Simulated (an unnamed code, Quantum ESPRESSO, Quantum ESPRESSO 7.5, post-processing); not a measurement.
**Charging Nb(100), 5 layers**

Wanted: the capacitance of Nb(100), 5 layers by the effective screening medium.

Main program and level: Quantum ESPRESSO 7.5; plane-wave DFT, PBEsol, GBRV ultrasoft pseudopotentials (geometry by the unnamed code with PAW datasets; geometry under PBE).

**Measured values to reproduce.**

For Nb (clean (100) face), “Anisotropic work function of elemental crystals” (2019, arxiv:1902.07811) quotes earlier work: work function (clean (100) face) 3.97 eV.

Report form: the programs' logs are mostly left out.

## Step 1: Starting point

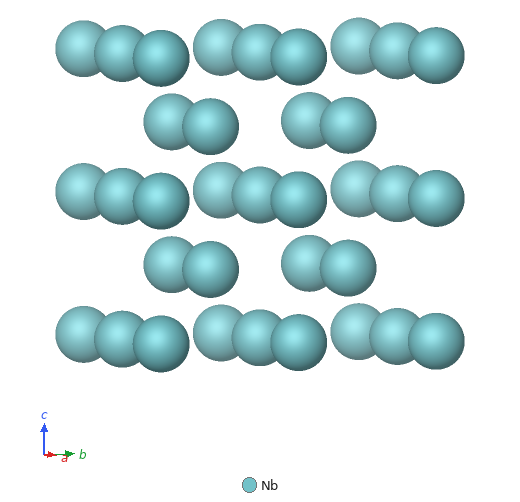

Start, viewed from the side, with the c axis up; niobium teal. 2×2×1 cells are drawn. Some periodic images of atoms are drawn too.

The cell holds 5 atoms: 5 Nb. Cell: a = 3.300 Å, b = 3.300 Å, c = 21.600 Å, α = 90.0°, β = 90.0°, γ = 90.0°. It derives from Nb. Vacuum lies along c.

## Step 2: Relaxation with the unnamed code

A relaxation in the unnamed code fixes the structure of this slab for the runs on it.

File input.yaml:

```yaml
crystal:
  lattice:
    - [3.3, 0.0, 0.0]
    - [0.0, 3.3, 0.0]
    - [0.0, 0.0, 21.6]
  atoms:
    - { symbol: Nb, position: [0.0, 0.0, 0.3472222222] }
    - { symbol: Nb, position: [0.5, 0.5, 0.4236111111] }
    - { symbol: Nb, position: [0.0, 0.0, 0.5] }
    - { symbol: Nb, position: [0.5, 0.5, 0.5763888889] }
    - { symbol: Nb, position: [0.0, 0.0, 0.6527777778] }
kpoints:
  mp_grid: { grid: [8, 8, 1] }
hamiltonian:
  xc: pbe
scf:
  occupations: { method: fermi_dirac, width: 0.1 }
  convergence: { dr2_threshold: 1.0e-08 }
efield:
  axis: 3
  dipole_correction: true
  ramp_position: 0.97
  ramp_width: 0.04
relax:
  f_tol: 0.01
  constraints: [{ sites: [0, 1, 2] }]
output:
  write_potential: true
  write_density: true
  volumetric_format: npy
```

Started as:

```console
> dft run input.yaml --threads 4 --pin off --max-ram 8192MiB --backend cpu --events-out ev --progress --plain --runs-dir out
```

Run time: 15 s. Hardware: 4 threads of Arm Neoverse V1, shared host; peak memory 0.55 GiB; 57 s of CPU time.

The steps of the relaxation:

```csv
step,energy less that of the first step (eV),largest force component (eV/Å)
1,0.0000,1.2108
2,-0.0630,1.2553
3,-0.1320,0.2004
4,-0.1337,0.0938
5,-0.1349,0.0059
```

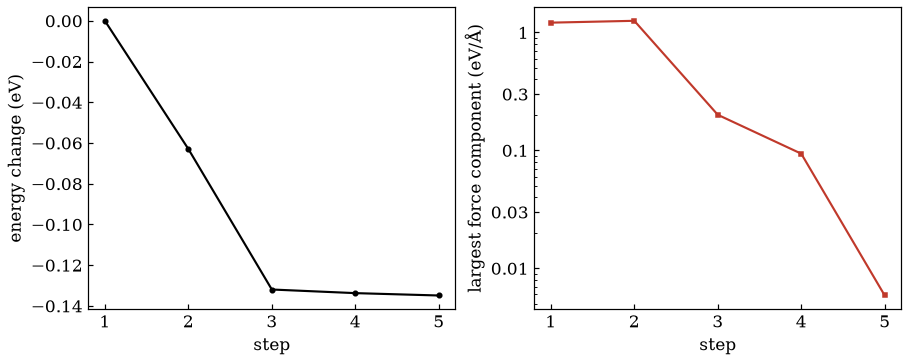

Energy and largest force along the relaxation.

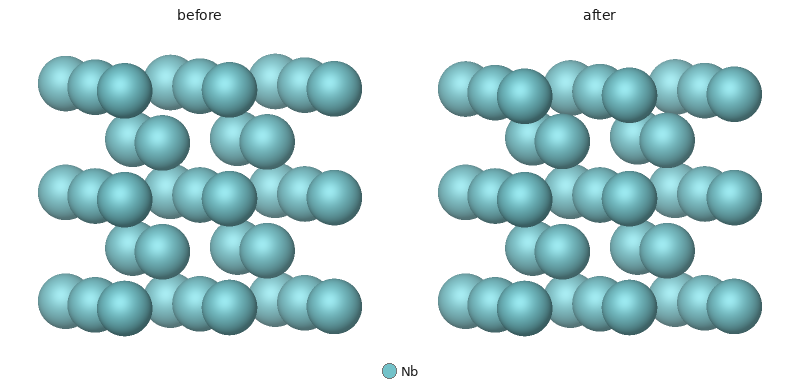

Before and after, at one scale.

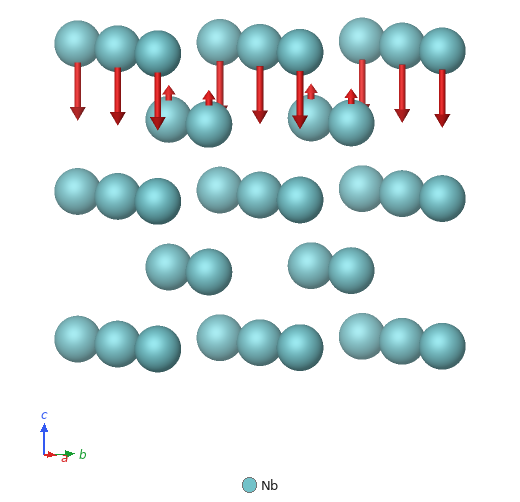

Displacements in the relaxation, exaggerated; the longest in the cell stands for 0.17 Å. 2×2×1 cells are drawn. Some periodic images of atoms are drawn too.

The atoms that moved most (Å):

```csv
atom,dx,dy,dz,length
Nb5,0.000,0.000,-0.166,0.166
Nb4,0.000,0.000,0.045,0.045
```

The relaxed structure:

```xyz
5
Lattice="3.3000 0.0000 0.0000 0.0000 3.3000 0.0000 0.0000 0.0000 21.6000" Properties=species:S:1:pos:R:3
Nb    0.0000    0.0000    7.5000
Nb    1.6500    1.6500    9.1500
Nb    0.0000    0.0000   10.8000
Nb    1.6500    1.6500   12.4947
Nb    0.0000    0.0000   13.9344
```

The relaxation lowers the energy by 27 meV an atom. Held were the atoms numbered 1, 2 and 3; the forces quoted are those on the free ones.

This step gave:

| Item | Value |
| --- | --- |
| free energy | -22758.2006 eV |
| energy at zero smearing | -22758.1006 eV |
| smearing term TS | 0.2000 eV |
| Fermi energy | 4.772 eV |
| symmetry operations | 8 |
| work function of the upper face | 3.585 eV |
| work function of the lower face | 3.730 eV |
| dipole along the normal | 0.008709 e·Å |

## Step 3: Ground state: charge -0.0327 e

ESM with bc3 puts vacuum below and a metal electrode at the cell's upper end, z = c/2, which holds the counter charge and sets the zero of potential. tot_charge counts missing electrons, so a negative value adds electrons. The energies and forces that the log prints for charged cells are not used here.

Level of this step: plane-wave DFT, PBEsol, GBRV ultrasoft pseudopotentials (Quantum ESPRESSO 7.5).

File q0.in:

```
&control
  prefix = 'q0'
  outdir = './out'
  pseudo_dir = './pseudo'
  calculation = 'scf'
  tprnfor = .true.
/
&system
  ibrav = 0
  nat = 5
  ntyp = 1
  ecutwfc = 40
  ecutrho = 200
  occupations = 'smearing'
  smearing = 'mv'
  degauss = 0.02
  assume_isolated = 'esm'
  esm_bc = 'bc3'
  tot_charge = -0.0327
/
&electrons
  conv_thr = 1e-08
  mixing_beta = 0.4
  electron_maxstep = 120
  mixing_mode = 'local-TF'
/
ATOMIC_SPECIES
  Nb  92.9064  nb_pbesol_v1.uspp.F.UPF
CELL_PARAMETERS angstrom
  3.30000000000000 0.00000000000000 0.00000000000000
  0.00000000000000 3.30000000000000 0.00000000000000
  0.00000000000000 0.00000000000000 21.60000000000000
ATOMIC_POSITIONS crystal
  Nb  0.000000000000 0.000000000000 -0.125795192274
  Nb  0.500000000000 0.500000000000 -0.049406303374
  Nb  0.000000000000 0.000000000000 0.026982585526
  Nb  0.500000000000 0.500000000000 0.105443151406
  Nb  -0.000000000000 0.000000000000 0.172091488570
K_POINTS automatic
  8 8 1 0 0 0
```

Started as:

```console
> OMP_NUM_THREADS=1 mpirun -n 4 pw.x -nk 4 -in q0.in > q0.out
```

This step gave:

| Quantity | Value |
| --- | --- |
| Fermi energy | -1.208 eV |
| vacuum line at the lower end of the cell, over the Fermi level | 3.833 eV |
| slope of the potential above | -0.5442 eV/Å |
| vacuum line at the upper end of the cell, over the Fermi level | 1.207 eV |

The potential energy, planar mean oscillates, so the rows of the table below give means over windows of 1.69 Å about each position, cut where the curve ends. Its maxima inside the range that stand out by 2 % of the span (Å: eV): -1.9: -6.41, -0.2: -6.51, 1.5: -5.82, 3.0: -10.4, 6.2: 3.35. Its minima: -2.7: -21.5, -1.0: -21.0, 0.6: -21.3, 2.2: -21.2, 3.7: -21.7.

Electrostatic potential energy of an electron; zero at the Fermi level. Table of potential energy, planar mean by z; means over each step:

```csv
z (Å),"potential energy, planar mean (eV)"
-9.96,3.83
-8.27,3.83
-6.58,3.81
-4.89,3.20
-3.20,-10.5
-1.51,-13.7
0.18,-13.8
1.87,-13.5
3.56,-14.8
5.25,1.50
6.94,3.16
8.63,2.37
10.32,1.60
```

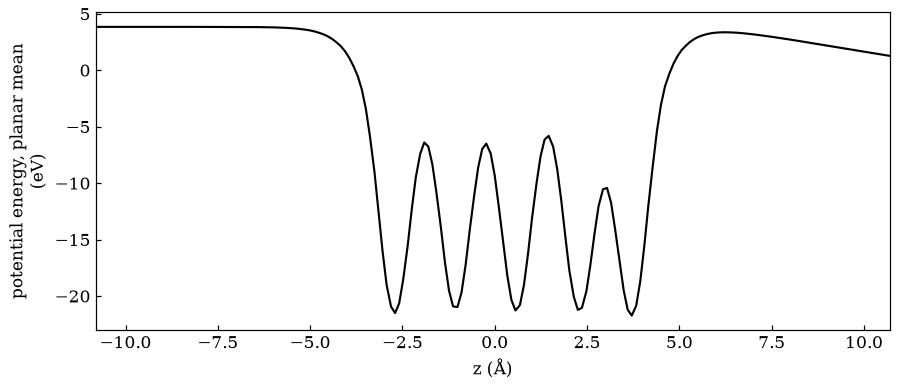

Potential energy, planar mean against z.

By routine:

```csv
routine,calls
PWSCF,1
electrons,1
c_bands,46
cegterg,184
h_psi,1777
fftw,53564
vloc_psi,1777
mix_rho,46
sum_band,46
calbec,1977
ffts,5622
add_vuspsi,1777
s_psi,1777
h_psi:calbec,1777
```

The run needed 46 iterations to bring the estimated error under 1e-08 Ry.

Inside the slab this potential holds the local part of the pseudopotentials, which can be repulsive at the nuclei; only its value in the vacuum has a meaning of its own.

Gauss's law asks for a slope of 180.95 q/A = -0.543 eV/Å in the gap; the run gives -0.544.

## Step 4: SCF with pw.x: charge -0.0163 e

The charge is stepped; where the run before has converged, its density is the start.

q1.in is the input of step 3 with these lines changed:

```diff
@@ -1,3 +1,3 @@
 &control
-  prefix = 'q0'
+  prefix = 'q1'
   outdir = './out'
@@ -18,3 +18,3 @@
   esm_bc = 'bc3'
-  tot_charge = -0.0327
+  tot_charge = -0.0163
 /
@@ -25,2 +25,3 @@
   mixing_mode = 'local-TF'
+  startingpot = 'file'
 /
```

Started as:

```console
> cp -r out/q0.save out/q1.save
> OMP_NUM_THREADS=1 mpirun -n 4 pw.x -nk 4 -in q1.in > q1.out
```

This step gave:

```
Fermi energy                                                   : -2.416 eV
vacuum line at the lower end of the cell, over the Fermi level : 3.831 eV
slope of the potential above                                   : -0.2715 eV/Å
vacuum line at the upper end of the cell, over the Fermi level : 2.415 eV
```

The electrode's potential over the Fermi level goes from 1.207 to 2.415 eV, the far face's from 3.833 to 3.831 eV.

## Step 5: Self-consistent run

q2.in is the input of step 4 with these lines changed:

```diff
@@ -1,3 +1,3 @@
 &control
-  prefix = 'q1'
+  prefix = 'q2'
   outdir = './out'
@@ -18,3 +18,3 @@
   esm_bc = 'bc3'
-  tot_charge = -0.0163
+  tot_charge = 0.0
 /
```

Started as:

```console
> cp -r out/q1.save out/q2.save
> OMP_NUM_THREADS=1 mpirun -n 4 pw.x -nk 4 -in q2.in > q2.out
```

Numbers from this step:

```
Fermi energy                                                   : -3.697 eV
vacuum line at the lower end of the cell, over the Fermi level : 3.832 eV
slope of the potential above                                   : 1.55e-4 eV/Å
vacuum line at the upper end of the cell, over the Fermi level : 3.697 eV
```

The run needed 38 iterations to bring the estimated error under 1e-08 Ry.

The electrode's potential over the Fermi level goes from 2.415 to 3.697 eV, the far face's from 3.831 to 3.832 eV.

## Step 6: SCF with pw.x: charge 0.0163 e

q3.in is the input of step 5 with these lines changed:

```diff
@@ -1,3 +1,3 @@
 &control
-  prefix = 'q2'
+  prefix = 'q3'
   outdir = './out'
@@ -18,3 +18,3 @@
   esm_bc = 'bc3'
-  tot_charge = 0.0
+  tot_charge = 0.0163
 /
```

Started as:

```console
> cp -r out/q2.save out/q3.save
> OMP_NUM_THREADS=1 mpirun -n 4 pw.x -nk 4 -in q3.in > q3.out
```

Read from the output:

* Fermi energy: -5.031 eV
* slope of the potential above: 0.2720 eV/Å
* vacuum line at the upper end of the cell, over the Fermi level: 5.032 eV

The electrode's potential over the Fermi level goes from 3.697 to 5.032 eV, the far face's from 3.832 to 3.832 eV.

## Step 7: SCF with pw.x: charge 0.0327 e

q4.in is the input of step 6 with these lines changed:

```diff
@@ -1,3 +1,3 @@
 &control
-  prefix = 'q3'
+  prefix = 'q4'
   outdir = './out'
@@ -18,3 +18,3 @@
   esm_bc = 'bc3'
-  tot_charge = 0.0163
+  tot_charge = 0.0327
 /
```

Started as:

```console
> cp -r out/q3.save out/q4.save
> OMP_NUM_THREADS=1 mpirun -n 4 pw.x -nk 4 -in q4.in > q4.out
```

Numbers from this step:

| Item | Value |
| --- | --- |
| Fermi energy | -6.417 eV |
| vacuum line at the lower end of the cell, over the Fermi level | 3.836 eV |
| slope of the potential above | 0.5455 eV/Å |
| vacuum line at the upper end of the cell, over the Fermi level | 6.418 eV |

The electrode's potential over the Fermi level goes from 5.032 to 6.418 eV, the far face's from 3.832 to 3.836 eV.

## Step 8: SCF with pw.x: charge 0.0653 e

q5.in is the input of step 7 with these lines changed:

```diff
@@ -1,3 +1,3 @@
 &control
-  prefix = 'q4'
+  prefix = 'q5'
   outdir = './out'
@@ -18,3 +18,3 @@
   esm_bc = 'bc3'
-  tot_charge = 0.0327
+  tot_charge = 0.0653
 /
```

Started as:

```console
> cp -r out/q4.save out/q5.save
> OMP_NUM_THREADS=1 mpirun -n 4 pw.x -nk 4 -in q5.in > q5.out
```

This step gave:

```
Fermi energy                                                   : -9.262 eV
vacuum line at the lower end of the cell, over the Fermi level : 3.839 eV
slope of the potential above                                   : 1.089 eV/Å
vacuum line at the upper end of the cell, over the Fermi level : 9.265 eV
```

The electrode's potential over the Fermi level goes from 6.418 to 9.265 eV, the far face's from 3.836 to 3.839 eV.

Gauss's law asks for a slope of 180.95 q/A = 1.085 eV/Å in the gap; the run gives 1.089.

Each curve counts from the Fermi level of its own run.

The potential energy (potential at -0.0327 e) oscillates, so the rows of the table below give means over windows of 1.69 Å about each position, cut where the curve ends. Its maxima inside the range that stand out by 2 % of the span (Å: eV): -1.9: -6.41, -0.2: -6.51, 1.5: -5.82, 3.0: -10.4, 6.2: 3.35. Its minima: -2.7: -21.5, -1.0: -21.0, 0.6: -21.3, 2.2: -21.2, 3.7: -21.7.

The runs together. The potential energy by z; means over each step:

```csv
z (Å),potential at -0.0327 e (eV),potential at -0.0163 e (eV),potential at 0 e (eV),potential at 0.0163 e (eV),potential at 0.0327 e (eV),potential at 0.0653 e (eV)
-9.96,3.83,3.83,3.83,3.83,3.84,3.84
-8.27,3.83,3.83,3.83,3.83,3.84,3.84
-6.58,3.81,3.81,3.81,3.81,3.82,3.82
-4.89,3.20,3.20,3.20,3.20,3.20,3.21
-3.20,-10.5,-10.5,-10.4,-10.5,-10.4,-10.4
-1.51,-13.7,-13.7,-13.7,-13.7,-13.7,-13.7
0.18,-13.8,-13.8,-13.8,-13.8,-13.8,-13.8
1.87,-13.5,-13.5,-13.5,-13.5,-13.5,-13.5
3.56,-14.8,-14.8,-14.8,-14.8,-14.8,-14.8
5.25,1.50,1.48,1.48,1.49,1.52,1.60
6.94,3.16,3.37,3.63,3.94,4.29,5.06
8.63,2.37,3.00,3.70,4.44,5.24,6.91
10.32,1.60,2.61,3.70,4.84,6.03,8.49
```

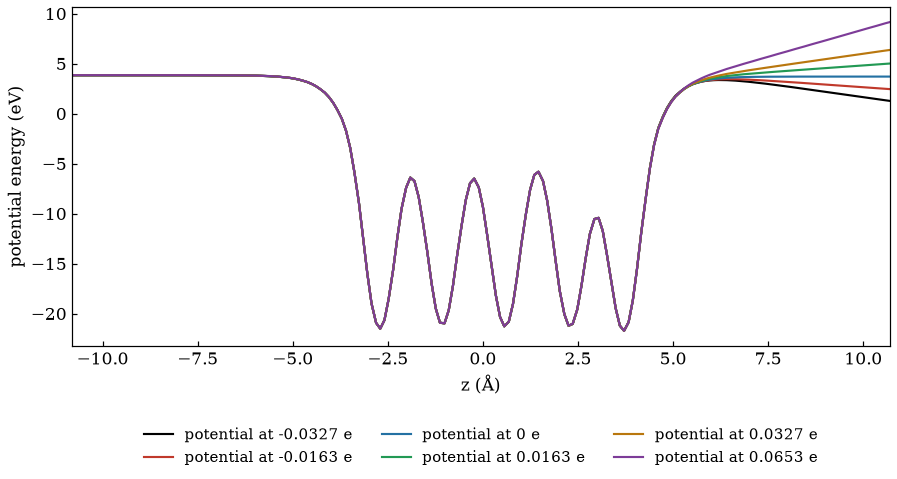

Potential energy against z.

## Step 9: Potential against charge, and the capacitance

This step gave:

| Item | Value |
| --- | --- |
| mean capacitance (straight-line fit) | 1.783 μF/cm² |
| effective gap ε₀/C | 4.966 Å |

Electrode's potential less the Fermi level against charge of the slab:

```csv
charge of the slab (1e13 e/cm²),electrode's potential less the Fermi level (eV)
-3.00,1.21
-1.50,2.42
0.00,3.70
1.50,5.03
3.00,6.42
6.00,9.27
```

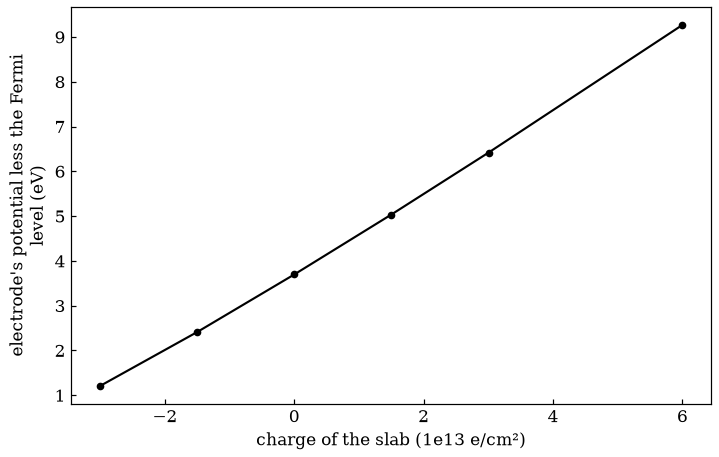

Electrode's potential less the Fermi level against charge of the slab.

The differential capacitance by charge of the slab:

```csv
charge of the slab (1e13 e/cm²),differential capacitance (μF/cm²)
-2.25,2.00
-0.75,1.87
0.75,1.80
2.25,1.74
4.50,1.68
```

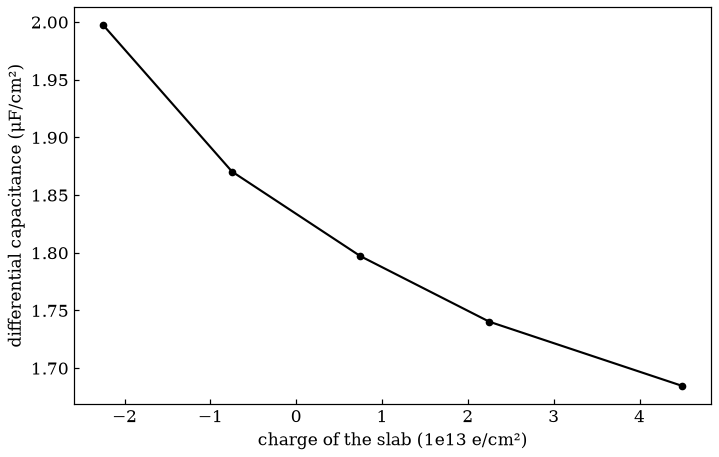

Differential capacitance against charge of the slab.

## Step 10: Ground state: constant Fermi level -4.5 eV

GC-SCF turns the question round: the Fermi level is set (gcscf_mu, against the electrode) and the charge is found.

mu0.in is the input of step 8 with these lines changed:

```diff
@@ -1,3 +1,3 @@
 &control
-  prefix = 'q5'
+  prefix = 'mu0'
   outdir = './out'
@@ -18,10 +18,14 @@
   esm_bc = 'bc3'
-  tot_charge = 0.0653
+  lgcscf = .true.
+  gcscf_mu = -4.5
+  gcscf_conv_thr = 0.001
 /
 &electrons
-  conv_thr = 1e-08
-  mixing_beta = 0.4
-  electron_maxstep = 120
-  mixing_mode = 'local-TF'
-  startingpot = 'file'
+  conv_thr = 1e-09
+  mixing_beta = 0.2
+  electron_maxstep = 160
+  mixing_mode = 'TF'
+  diagonalization = 'rmm-davidson'
+  diago_rmm_conv = .false.
+  diago_full_acc = .true.
 /
```

Started as:

```console
> OMP_NUM_THREADS=1 mpirun -n 4 pw.x -nk 4 -in mu0.in > mu0.out
```

Read from the output:

- Fermi energy: -4.5 eV
- charge found by GC-SCF: 0.009882 e
- vacuum line at the lower end of the cell, over the Fermi level: 3.836 eV
- slope of the potential above: 0.1649 eV/Å
- vacuum line at the upper end of the cell, over the Fermi level: 4.500 eV

The potential energy, planar mean oscillates, so the rows of the table below give means over windows of 1.68 Å about each position, cut where the curve ends. Its maxima inside the range that stand out by 2 % of the span (Å: eV): -1.9: -6.40, -0.2: -6.50, 1.5: -5.82, 3.0: -10.4. Its minima: -2.7: -21.5, -1.0: -21.0, 0.6: -21.3, 2.2: -21.2, 3.7: -21.7.

Electrostatic potential energy of an electron; zero at the Fermi level. Potential energy, planar mean against z; means over each step:

```csv
z (Å),"potential energy, planar mean (eV)"
-9.96,3.84
-8.28,3.84
-6.60,3.82
-4.92,3.25
-3.24,-9.98
-1.56,-13.8
0.12,-13.8
1.80,-13.4
3.48,-15.3
5.16,0.948
6.84,3.78
8.52,4.12
10.20,4.37
```

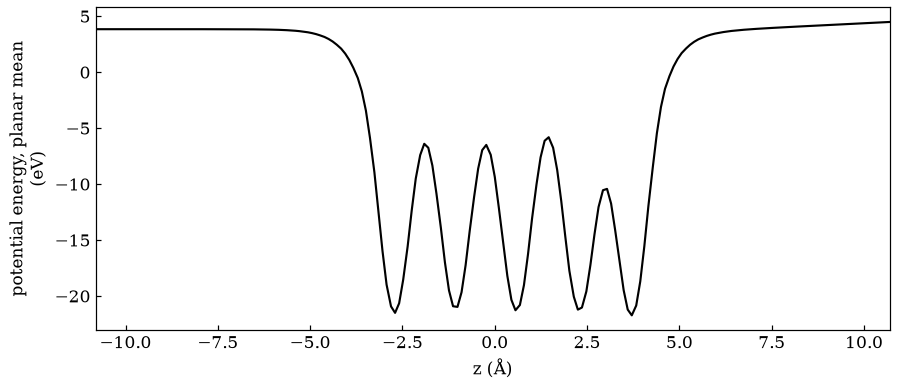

Potential energy, planar mean, plotted against z.

Gauss's law asks for a slope of 180.95 q/A = 0.164 eV/Å in the gap; the run gives 0.165.

## Step 11: Self-consistent run: constant Fermi level -5.5 eV

mu1.in is the input of step 10 with these lines changed:

```diff
@@ -1,3 +1,3 @@
 &control
-  prefix = 'mu0'
+  prefix = 'mu1'
   outdir = './out'
@@ -19,3 +19,3 @@
   lgcscf = .true.
-  gcscf_mu = -4.5
+  gcscf_mu = -5.5
   gcscf_conv_thr = 0.001
```

Started as:

```console
> OMP_NUM_THREADS=1 mpirun -n 4 pw.x -nk 4 -in mu1.in > mu1.out
```

Numbers from this step:

* Fermi energy: -5.500 eV
* charge found by GC-SCF: 0.02188 e
* vacuum line at the lower end of the cell, over the Fermi level: 3.840 eV
* slope of the potential above: 0.3651 eV/Å
* vacuum line at the upper end of the cell, over the Fermi level: 5.501 eV

Gauss's law asks for a slope of 180.95 q/A = 0.364 eV/Å in the gap; the run gives 0.365.

(Part 1 of 2 ends here.)

[Logs are printed without paths, hosts, clocks, repeated set-up lines and the standing remarks that a program may print on its own settings, such as how far it seeks lower states.]

[Hosts, paths, dates, database ids (printed as entryN), source tags and the programs' standing remarks are cut or masked in the printed files.]

[Maps of the electrostatic potential energy from the unnamed code leave out the sawtooth potential of an applied field or a dipole correction, so their vacuum need not be flat; planar profiles and work functions include it.]
